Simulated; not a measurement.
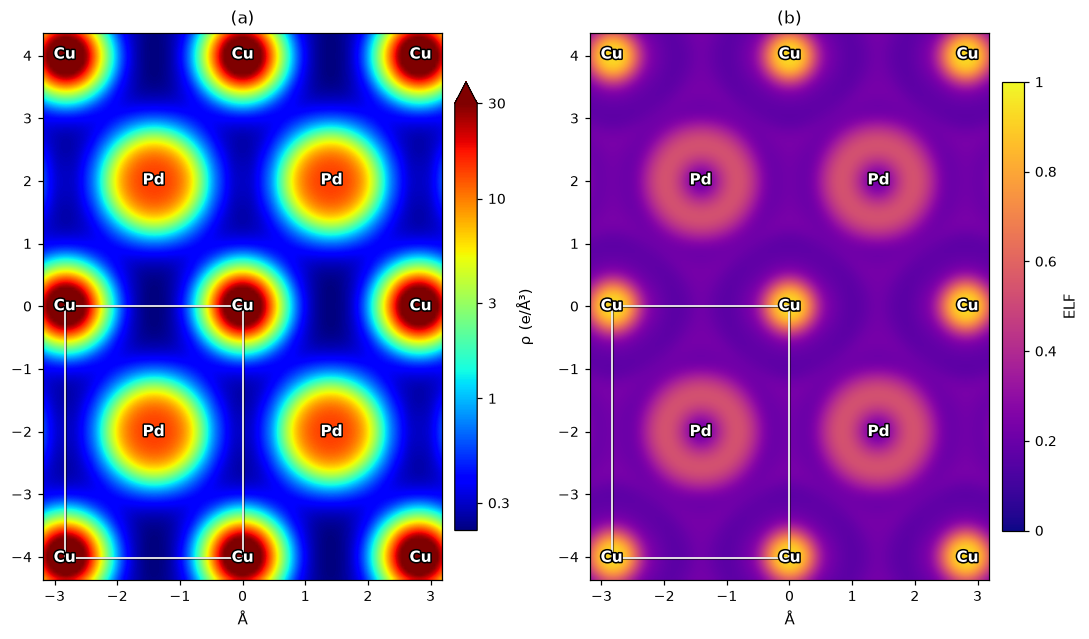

CuPd. (a) valence charge density (pseudo); (b) ELF on the (110) plane of the conventional cell.

Space group Pm-3m; computed pressure about 25 GPa in this cell; computed without spin polarisation.

Computed with DFT LDA, scalar-relativistic, plane waves, PAW.

In a PAW calculation such maps are meaningful between the atoms, not at the nuclei.

Input

```
crystal:
  lattice:
    - [2.8961288028, 0.0, 0.0]
    - [0.0, 2.8961288028, 0.0]
    - [0.0, 0.0, 2.8961288028]
  atoms:
    - { symbol: Cu, position: [0.0, 0.0, 0.0] }
    - { symbol: Pd, position: [0.5, 0.5, 0.5] }
basis:
  ecutwfc: 420
kpoints:
  mp_grid: { grid: [14, 14, 14] }
hamiltonian:
  xc: lda
scf:
  occupations: { method: fermi_dirac, width: 0.15 }
output:
  forces: true
  stress: true
  eigenvalues: true
  write_density: true
  write_potential: true
  elf: true
  volumetric_format: npy
relax:
  adjacent_minimum: "off"
  f_tol: 0.001
  max_steps: 60
  cell: { stress_tol: 0.02, p_target: 25.0 }
```

Run with:

```sh
dft run input.yaml --threads 1 --pin off --max-ram 3072MiB --backend cpu --events-out ev --progress --plain --runs-dir out
```

Below, planes, directions and counts refer to the conventional cell (a = 2.84 Å, b = 2.84 Å, c = 2.84 Å, α = 90.00°, β = 90.00°, γ = 90.00°).

The fields are those of the run's last geometry, not of the input's.

Interpret the plot.

- The section cuts through Cu and Pd sites.
- Cu–Pd (2.46 Å): ρ is about 0.41 e/Å³ halfway; the ELF is about 0.20 at the midpoint (no shared electron pair shows on this line).
- Between the atoms the lowest density in this plane is 0.22 e/Å³.
- The features right at Cu and Pd lie inside the PAW spheres, where the map follows smoothed inner orbitals and isn't to be read closely.

The LDA cell relaxation behind this (2 atoms in its input) took 21 s (wall time) on one thread of Arm Neoverse V1, with a peak memory of 0.35 GiB. The host was shared, so the time is rough. The program was a development build.
